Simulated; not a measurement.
**The vacancy V_O in Al2O3 (R-3c) at charge 0**

Wanted: the geometry of V_O at charge 0 in Al2O3 (R-3c), and the states that it brings. We take a cell of 80 host atoms with 1 O taken out.

Program: an electronic-structure code. Level of theory: plane-wave PAW DFT, PBEsol; relaxation and single points of a defect supercell. Results are calculated unless marked as measured.

## (1) Set-up

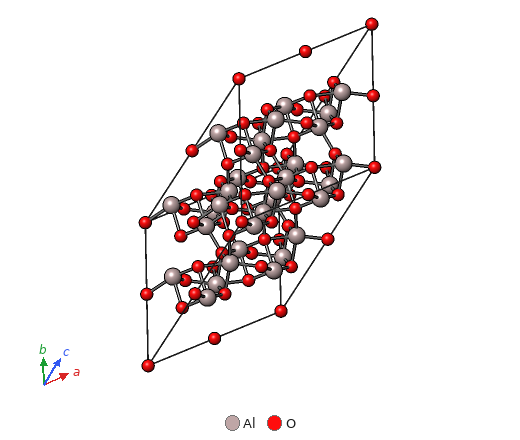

The cell as given, from a free direction (aluminium light grey, oxygen red). Bonds to atoms that aren't drawn are left out. Some periodic images of atoms are drawn too.

The cell holds 79 atoms: 32 Al and 47 O. Its edges and angles: a = 10.278 Å, b = 10.278 Å, c = 10.278 Å, α = 55.3°, β = 55.3°, γ = 55.3°. It derives from Al2O3 (space group R-3c). Nearest the centre at fractional (0.625, 0.278, 0.472): Al2 at 1.86 Å, Al41 at 1.86 Å, Al52 at 1.97 Å, Al53 at 1.97 Å, O16 at 2.53 Å, O79 at 2.53 Å, O18 at 2.62 Å, O57 at 2.62 Å.

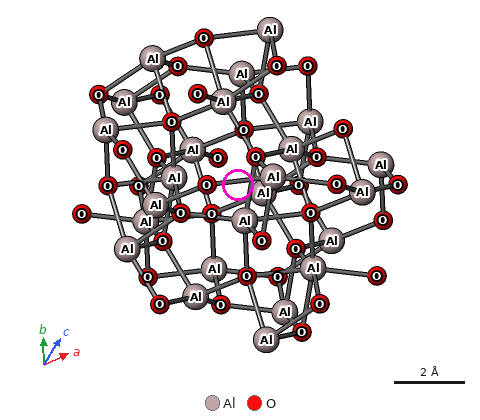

The atoms within 5 Å of the centre. A ring marks the centre wherever it is empty.

Coordinates:

```xyz
79
Lattice="4.7733 2.7559 8.6752 -4.7733 2.7559 8.6752 0.0000 -5.5117 8.6752" Properties=species:S:1:pos:R:3 pbc="T T T"
Al    0.0000    0.0000    8.4317
Al    0.0000    0.0000   11.0876
Al    0.0000    0.0000    1.9253
Al    0.0000    0.0000    4.5811
O     0.9268   -1.3779    5.4220
O     1.6567    0.1137    7.5908
O    -1.6567   -0.1137    5.4220
O     0.7299    1.4916    5.4220
O    -0.7299   -1.4916    7.5908
O    -0.9268    1.3779    7.5908
Al    0.0000   -2.7559   12.7694
Al    0.0000   -2.7559   15.4252
Al    0.0000   -2.7559    6.2629
Al    0.0000   -2.7559    8.9188
O     0.9268   -4.1338    9.7597
O     1.6567   -2.6422   11.9285
O    -1.6567   -2.8696    9.7597
O     0.7299   -1.2642    9.7597
O    -0.7299   -4.2475   11.9285
O    -0.9268   -1.3779   11.9285
Al   -2.3867    1.3779   12.7694
Al   -2.3867    1.3779   15.4252
Al   -2.3867    1.3779    6.2629
Al   -2.3867    1.3779    8.9188
O    -1.4598    0.0000    9.7597
O    -0.7299    1.4916   11.9285
O    -4.0434    1.2642    9.7597
O    -1.6567    2.8696    9.7597
O    -3.1166   -0.1137   11.9285
O    -3.3135    2.7559   11.9285
Al   -2.3867   -1.3779   17.1070
Al   -2.3867   -1.3779   19.7628
Al   -2.3867   -1.3779   10.6005
Al   -2.3867   -1.3779   13.2564
O    -1.4598   -2.7559   14.0973
O    -0.7299   -1.2642   16.2661
O    -4.0434   -1.4916   14.0973
O    -1.6567    0.1137   14.0973
O    -3.1166   -2.8696   16.2661
O    -3.3135    0.0000   16.2661
Al    2.3867    1.3779   12.7694
Al    2.3867    1.3779   15.4252
Al    2.3867    1.3779    6.2629
Al    2.3867    1.3779    8.9188
O     3.3135    0.0000    9.7597
O     4.0434    1.4916   11.9285
O     0.7299    1.2642    9.7597
O     3.1166    2.8696    9.7597
O     1.4598    2.7559   11.9285
Al    2.3867   -1.3779   17.1070
Al    2.3867   -1.3779   19.7628
Al    2.3867   -1.3779   10.6005
Al    2.3867   -1.3779   13.2564
O     3.3135   -2.7559   14.0973
O     4.0434   -1.2642   16.2661
O     0.7299   -1.4916   14.0973
O     3.1166    0.1137   14.0973
O     1.6567   -2.8696   16.2661
O     1.4598    0.0000   16.2661
Al    0.0000    2.7559   17.1070
Al    0.0000    2.7559   19.7628
Al    0.0000    2.7559   10.6005
Al    0.0000    2.7559   13.2564
O     0.9268    1.3779   14.0973
O     1.6567    2.8696   16.2661
O    -1.6567    2.6422   14.0973
O     0.7299    4.2475   14.0973
O    -0.7299    1.2642   16.2661
O    -0.9268    4.1338   16.2661
Al    0.0000    0.0000   21.4446
Al    0.0000    0.0000   24.1004
Al    0.0000    0.0000   14.9382
Al    0.0000    0.0000   17.5940
O     0.9268   -1.3779   18.4349
O     1.6567    0.1137   20.6037
O    -1.6567   -0.1137   18.4349
O     0.7299    1.4916   18.4349
O    -0.7299   -1.4916   20.6037
O    -0.9268    1.3779   20.6037
```

Screening for the image-charge correction: ε∞ = (3.29, 3.29, 3.26), ε0 = (9.66, 9.66, 11.75), from a response run on this crystal (DFPT, PBEsol) at that run's own cell.

The cell's shortest repeat is 9.5 Å.

## (2) Geometry, PBEsol

Random displacements of about 0.05 Å break the site symmetry at the start, so that the relaxation can reach a distorted minimum if there is one. Forces are taken at one point at (¼, ¼, ¼).

q0.relax/input.yaml

```yaml
crystal:
  lattice:
    - [2.38665266, 1.37793456, 4.33762254]
    - [-2.38665266, 1.37793456, 4.33762254]
    - [0.0, -2.75586912, 4.33762254]
  atoms:
    - { symbol: Al, position: [0.6479532, 0.6479532, 0.6479532] }
    - { symbol: Al, position: [0.8520468, 0.8520468, 0.8520468] }
    - { symbol: Al, position: [0.1479532, 0.1479532, 0.1479532] }
    - { symbol: Al, position: [0.3520468, 0.3520468, 0.3520468] }
    - { symbol: O, position: [0.44416831, 0.05583169, 0.75] }
    - { symbol: O, position: [0.94416831, 0.25, 0.55583169] }
    - { symbol: O, position: [0.05583169, 0.75, 0.44416831] }
    - { symbol: O, position: [0.75, 0.44416831, 0.05583169] }
    - { symbol: O, position: [0.25, 0.55583169, 0.94416831] }
    - { symbol: O, position: [0.55583169, 0.94416831, 0.25] }
  supercell: [2, 2, 2]
  defects: [{ vacancy: 48 }]
basis:
  ecutwfc: 420
  xc_grid: 2
hamiltonian:
  xc: pbesol
  pseudopotentials: { kind: paw, paw: { folder: soft_1 }, xc_functional: pbe }
kpoints:
  mp_grid: { grid: [1, 1, 1], shift: [0.25, 0.25, 0.25] }
scf:
  occupations: { method: fixed }
  max_iter: 100
output:
  forces: true
  charged_corrections: { epsilon: [3.29, 3.29, 3.26], static_epsilon: [9.66, 9.66, 11.75] }
relax:
  f_tol: 0.02
  max_steps: 80
  random_displacement: { amplitude: 0.05, seed: 6126 }
checkpoint:
  write: "../q0.relax.run"
  compress: false
  write_wavefunctions: true
  write_every: 100000
```

Launch:

```
$ dft run input.yaml --threads 4 --pin off --max-ram 7536MiB --backend cpu --events-out ev --progress --plain --runs-dir out
```

Numbers of over 12 decimals in the logs are rounded to 6 here.

What it wrote:

```text
[... repeated set-up lines and file paths are left out, and long positions are rounded to six places ...]
Engine: dft, aarch64-unknown-linux-gnu
Pseudopotentials: kind: paw
Pseudopotential: Al, paw, valence charge 3, recommended cutoff 420 eV (normal), soft_1/Al.paw
Pseudopotential: O, paw, valence charge 6, recommended cutoff 420 eV (normal), soft_1/O.paw
Functional definition: PBEsol
  exchange = pbesol_x
  correlation = pbesol_c
Crystal: 79 atoms, lattice volume = 684.717 Å³
Basis set: ecut = 420 eV, 13355 PW (Γ), exchange–correlation on 144×144×144 points (8 copies of the dense FFT grid, shifted against one another)
Bands: 268, of which v1, the nominal top of the filled ones, is band 189 counted from 1 (188 counted from 0)
Symmetry: 1 space group operations
k-points: 1
Non-local potential: Al, projectors of the file, l = 0: 2, l = 1: 2, l = 2: 1
Non-local potential: O, projectors of the file, l = 0: 2, l = 1: 2, l = 2: 1
PAW form: soft (Blöchl's): semilocal exchange-correlation on the pseudo side does not see the compensation charge
PAW frozen core: Al, regenerated for the run's functional, and the local potential with it (the file was generated under x = pbe(κ = 0.804, μ = 0.219515), c = pbe(β = 0.066725))
PAW frozen core: O, regenerated for the run's functional, and the local potential with it (the file was generated under x = pbe(κ = 0.804, μ = 0.219515), c = pbe(β = 0.066725))
PAW one-centre angular grid: Al, 110 points (default); XC on 64 Gauss nodes
PAW one-centre angular grid: O, 110 points (default); XC on 64 Gauss nodes
Initial density: superposition of atomic densities (chi_scale 0.1, normalization cell, long waves kept (reshape's long-wave potential 0.18 eV rms))
Initial wavefunctions: pseudopotential atomic-orbital guess
Functional: x = pbesol(κ = 0.804, μ = 0.123457), c = pbesol(β = 0.046)
SCF iter   1: F=—  HF=-43289.138127 eV  |F-HF|=—  |Δ(HF+E_count)|=         —  Δρ=1.16e-1  dr2=8.86e1  ethr=3.10e-3  ⟨swp⟩=5.0  Hψ=806  notcnv=0  defer=76
preconditioner: auto → Resta (q_TF=auto, 2.471 Å⁻¹)  ε∞=3.3  [insulator: Δε(μ)=3.873 eV  Ē_g=18.200 eV  n_scr=174 (ndim 8)  ℏωp=27.6 eV  f_vac=0.000  ε∞_Penn≈3.3]
SCF iter   2: F=—  HF=-43265.464710 eV  |F-HF|=—  |Δ(HF+E_count)|=    2.37e1  Δρ=4.13e-2  dr2=6.03e0  ethr=3.10e-3  ⟨swp⟩=3.0  Hψ=471  notcnv=0  defer=77
SCF iter   3: F=—  HF=-43264.150156 eV  |F-HF|=—  |Δ(HF+E_count)|=    1.31e0  Δρ=2.03e-2  dr2=1.68e0  ethr=1.60e-3  ⟨swp⟩=2.0  Hψ=278  notcnv=0  defer=77
SCF iter   4: F=—  HF=-43263.849664 eV  |F-HF|=—  |Δ(HF+E_count)|=   3.00e-1  Δρ=1.77e-3  dr2=1.32e-2  ethr=4.45e-4  ⟨swp⟩=3.0  Hψ=383  notcnv=0  defer=77
SCF iter   5: F=—  HF=-43263.854359 eV  |F-HF|=—  |Δ(HF+E_count)|=   4.69e-3  Δρ=1.07e-3  dr2=5.49e-3  ethr=3.50e-6  ⟨swp⟩=2.0  Hψ=436  notcnv=0  defer=77
SCF iter   6: F=—  HF=-43263.854312 eV  |F-HF|=—  |Δ(HF+E_count)|=   4.63e-5  Δρ=1.65e-4  dr2=1.77e-4  ethr=1.45e-6  ⟨swp⟩=3.0  Hψ=355  notcnv=0  defer=77
SCF iter   7: F=—  HF=-43263.854397 eV  |F-HF|=—  |Δ(HF+E_count)|=   8.42e-5  Δρ=5.76e-5  dr2=2.03e-5  ethr=4.68e-8  ⟨swp⟩=2.0  Hψ=380  notcnv=0  defer=77
SCF iter   8: F=-43263.854396 eV  HF=-43263.854402 eV  |F-HF|=5.79e-6  |Δ(HF+E_count)|=   4.89e-6  Δρ=3.98e-5  dr2=7.73e-6  ethr=2.65e-9  ⟨swp⟩=4.0  Hψ=759  notcnv=0
SCF 1 converged in 8 iterations: F = -43263.854396 eV  dr2 = 7.73e-6
  greatest PAW one-centre occupation: 0.858 electrons in one spin orbital (limit 2), on the O atom at site 56 (counted from 0), in its partial waves of l = 0
relax step   1: F+E_penalty+E_count = -43263.85439573 eV  Δ(F+E_penalty+E_count) = +0.000e0 eV  max|allowed force component| = 1.863e0 eV/Å  Δτ_max = 0.0000 Å  (8 SCF iters, dr2 threshold 1.00e-5 eV, accepted)
[... the SCF cycles and remarks between the steps are left out from here to the last step ...]
relax step   2: F+E_penalty+E_count = -43265.07201529 eV  Δ(F+E_penalty+E_count) = -1.218e0 eV  max|allowed force component| = 1.155e0 eV/Å  Δτ_max = 0.0676 Å  (5 SCF iters, dr2 threshold 1.00e-4 eV, accepted)
relax step   3: F+E_penalty+E_count = -43265.74235315 eV  Δ(F+E_penalty+E_count) = -6.703e-1 eV  max|allowed force component| = 1.416e-1 eV/Å  Δτ_max = 0.0996 Å  (5 SCF iters, dr2 threshold 8.34e-5 eV, accepted)
relax step   4: F+E_penalty+E_count = -43265.75006309 eV  Δ(F+E_penalty+E_count) = -7.710e-3 eV  max|allowed force component| = 3.065e-2 eV/Å  Δτ_max = 0.0154 Å  (5 SCF iters, dr2 threshold 1.25e-6 eV, accepted)
SCF iter   1: F=—  HF=-43265.750083 eV  |F-HF|=—  |Δ(HF+E_count)|=         —  Δρ=1.85e-4  dr2=2.88e-4  ethr=9.94e-7  ⟨swp⟩=5.0  Hψ=527  notcnv=0  defer=77
SCF iter   2: F=—  HF=-43265.750017 eV  |F-HF|=—  |Δ(HF+E_count)|=   6.62e-5  Δρ=9.35e-5  dr2=6.76e-5  ethr=7.62e-8  ⟨swp⟩=2.0  Hψ=277  notcnv=0  defer=77
SCF iter   3: F=—  HF=-43265.750456 eV  |F-HF|=—  |Δ(HF+E_count)|=   4.40e-4  Δρ=3.89e-5  dr2=8.15e-6  ethr=1.79e-8  ⟨swp⟩=2.0  Hψ=334  notcnv=0  defer=74
SCF iter   4: F=—  HF=-43265.750454 eV  |F-HF|=—  |Δ(HF+E_count)|=   1.82e-6  Δρ=8.63e-6  dr2=4.36e-7  ethr=2.16e-9  ⟨swp⟩=3.0  Hψ=371  notcnv=0  defer=74
SCF iter   5: F=-43265.750454 eV  HF=-43265.750454 eV  |F-HF|=2.17e-8  |Δ(HF+E_count)|=   5.52e-8  Δρ=2.54e-6  dr2=3.32e-8  ethr=2.65e-11  ⟨swp⟩=4.0  Hψ=759  notcnv=0
SCF 5 converged in 5 iterations: F = -43265.750454 eV  dr2 = 3.32e-8
relax step   5: F+E_penalty+E_count = -43265.75045441 eV  Δ(F+E_penalty+E_count) = -3.913e-4 eV  max|allowed force component| = 1.628e-2 eV/Å  Δτ_max = 0.0088 Å  (5 SCF iters, accepted)
NSCF: frozen V_eff on 1 k-points
the band table was solved once a step of the walk had ended and its energy, with any forces and stress, was formed, with the checks that follow a solve (1403 applications of the Hamiltonian). They found nothing against the state; [...]
SCF converged after 5 iterations
Free energy (F): -43265.750454 eV
Harris-Foulkes:  -43265.750454 eV  (|F-HF|=2.17e-8)
Internal energy: -43265.750454 eV  (E = F + TS)
E sigma→0 (E₀):  -43265.750454 eV
Fermi energy:    9.724418 eV
--- Per-component energies (eV) ---
  E_band       = 415.905854
  E_kinetic    = 8913.328629
  E_local      = -15737.542483  (includes V_loc(G=0)·N_el)
  E_nonlocal   = 2773.507663
  E_hartree    = 5983.008014
  E_xc         = -4605.687243
  E_vxc        = -5319.020123  (∫ρ·V_xc dr)
  E_paw        = -22020.227750  (= ΣΔE_a)
  E_vpaw       = -2180.420334  (= ΣTr[D̂ρ^β])
  E_aug_tail   = 0.037255  (compensation charges beyond the density's cutoff)
  E_ewald      = -18574.445522
  E_core_change = 2.270982  (= ΣΔE_core)
  E_smearing   = -0.000000  (= −TS)
  E_closure    = 0.000000  (closes the sum)
  Σ components = -43265.750454   (vs F -43265.750454, Δ=0.00e0)
--- Forces (eV/Å), atoms counted from 1 ---
  atom   1  Al    -0.00124956     0.00235000    -0.00143316
  atom   2  Al    -0.01627796     0.00043098    -0.00877719
  [... 13 atoms left out ...]
  atom  16  O      0.00247021     0.01144612     0.00034564
  [... 1 atom left out ...]
  atom  18  O      0.00538064     0.00481824     0.00833422
  [... 22 atoms left out ...]
  atom  41  Al     0.00915838     0.01206909     0.00974596
  [... 3 atoms left out ...]
  atom  45  O     -0.00485019    -0.00355896     0.00518738
  [... 6 atoms left out ...]
  atom  52  Al     0.00332175    -0.00371407    -0.00690990
  atom  53  Al     0.00268081    -0.00168457     0.00558890
  [... 2 atoms left out ...]
  atom  56  O      0.00539351     0.00235249    -0.00508655
  atom  57  O     -0.00730351    -0.00158607    -0.00820028
  [... 21 atoms left out ...]
  atom  79  O     -0.01096707     0.00254818    -0.00019044
  max |Σ_I F_I| component: 4.53e-6 eV/Å
--- Band table (eV) ---
  k-point 0: bands = ["-11.6262", "-11.1118", "-10.6793", "-10.6724", [... 260 left out ...] "20.2032", "20.3369", "20.4229", "20.4638"]
--- Relaxed structure (5 steps of the walk, 5 accepted, 0 SCFs on fresh bases) ---
  F+E_penalty+E_count = -43265.75045441 eV   max|allowed force component| = 1.628e-2 eV/Å
  atoms:
    - { symbol: Al, position: [0.323798, 0.325538, 0.323588] }
    - { symbol: Al, position: [0.436781, 0.420058, 0.426582] }
    [... 13 atoms left out ...]
    - { symbol: O, position: [0.472894, 0.126654, 0.774903] }
    [... 1 atom left out ...]
    - { symbol: O, position: [0.376036, 0.221155, 0.527116] }
    [... 22 atoms left out ...]
    - { symbol: Al, position: [0.812611, 0.322995, 0.329481] }
    [... 3 atoms left out ...]
    - { symbol: O, position: [0.721554, 0.029351, 0.374297] }
    [... 6 atoms left out ...]
    - { symbol: Al, position: [0.573440, 0.072499, 0.574129] }
    - { symbol: Al, position: [0.675940, 0.175435, 0.677082] }
    [... 2 atoms left out ...]
    - { symbol: O, position: [0.527826, 0.375264, 0.720212] }
    - { symbol: O, position: [0.873347, 0.222445, 0.528409] }
    [... 21 atoms left out ...]
    - { symbol: O, position: [0.776491, 0.974672, 0.622895] }
```

Wall time 41 s (4 threads of Arm Neoverse V1, shared host); peak memory 1.3 GiB; 2.5 min of CPU time.

Relaxation path:

```
step  energy less that of the first step (eV)  largest force component (eV/Å)
   1                                   0.0000                          1.8634
   2                                  -1.2176                          1.1554
   3                                  -1.8880                          0.1416
   4                                  -1.8957                          0.0306
   5                                  -1.8961                          0.0163
```

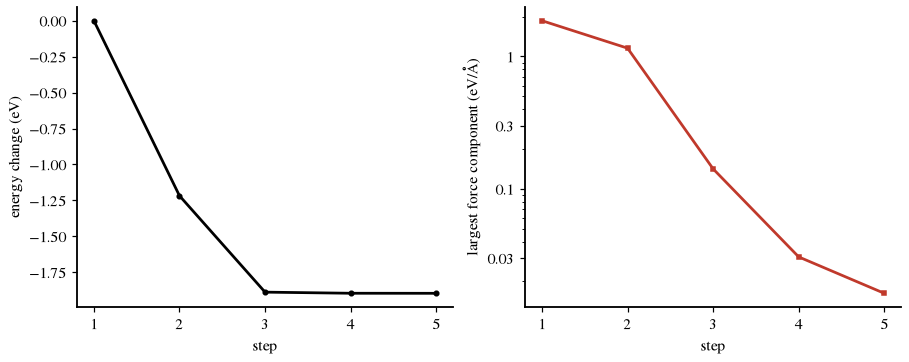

Energy and largest force along the relaxation.

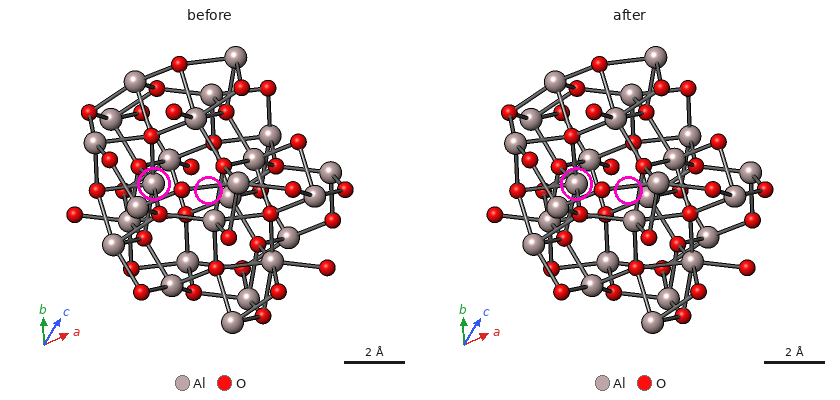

Before and after: the atoms that start within 5 Å of the centre. Al2, which moves most, is ringed if it is among them. A ring with no atom in it marks the empty centre.

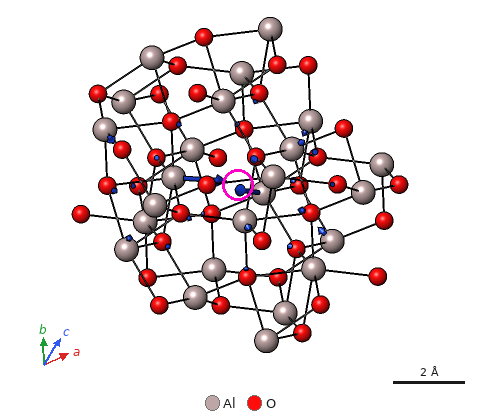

Displacements in the relaxation from the typed sites near the centre, exaggerated, the mean shift taken out; the longest in the cell stands for 0.10 Å. A ring marks the centre wherever it is empty.

The atoms that moved most (Å, from the sites as typed, ahead of the random displacement, the mean shift of all atoms taken out):

```
atom      dx      dy      dz  length
 Al2   0.083   0.005   0.053   0.099
Al41  -0.046  -0.069  -0.053   0.099
Al33   0.018   0.016  -0.002   0.024
 Al4  -0.023  -0.007   0.002   0.024
 O79  -0.016   0.010  -0.002   0.019
 O16  -0.001   0.018   0.002   0.019
Al53   0.006  -0.013   0.010   0.017
Al52   0.008  -0.011  -0.010   0.017
```

The largest force component ends at 0.0163 eV/Å, within the tolerance of 0.02 eV/Å. The energy fell by 1.90 eV, counted from the randomly displaced start.

Neighbours of the ideal centre at the end:

```
atom  distance (Å)
Al41         1.764
 Al2         1.770
Al53         1.982
Al52         1.990
 O79         2.505
 O16         2.505
 O57         2.613
 O18         2.624
```

(Continued in part 2 of 2.)

[Logs are printed without paths, hosts, clocks, repeated set-up lines and the standing remarks that a program may print on its own settings, such as how far it seeks lower states.]

[Hosts, paths, dates, database ids (printed as entryN), source tags and the programs' standing remarks are cut or masked in the printed files.]

[A defect's name tells the site on which it was built; relaxed atoms can leave that site.]

[For some hosts the program warned that the k-mesh of the response run may be too coarse for force constants and the static dielectric constant; such warnings are not shown here.]
